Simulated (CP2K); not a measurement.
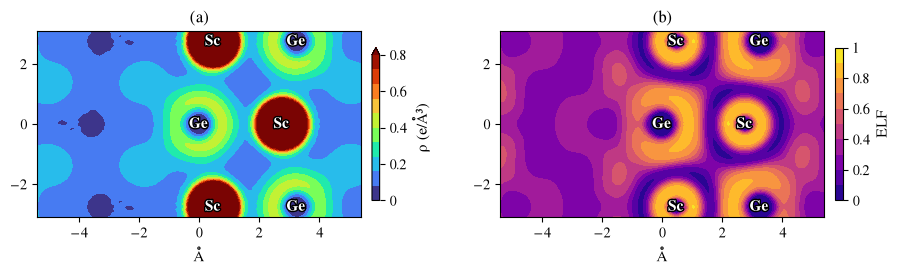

The picture shows: ScGe. (a) valence pseudo-density; (b) ELF on the (101) plane of the conventional cell.

Space group Cmcm; a structure from a database of computed crystals, not necessarily the ambient phase; computed pressure about −6 GPa in this cell.

Computed with Kohn-Sham DFT of a periodic cell, LDA, GTH-PADE with UZH-TZVP basis in CP2K.

> Read the bonding off the picture.

- Atoms in the plane: Ge and Sc.
- Sc–Ge (2.76 Å): the density is about 0.22 e/Å³ at the midpoint; the ELF is about 0.35 at the midpoint.
- Between the atoms the lowest density in this plane is 0.04 e/Å³.
- The features right at Sc lie inside the core regions, where the map follows smoothed inner orbitals and isn't to be read closely.

Timing: the LDA single point behind this (4 atoms in its input) needed 93 s (wall time) on one thread of Arm Neoverse V2. Command: `OMP_NUM_THREADS=1 cp2k.psmp -i scge_scf.inp -o scge_scf.out`. The host was shared with other jobs, which can slow a run.
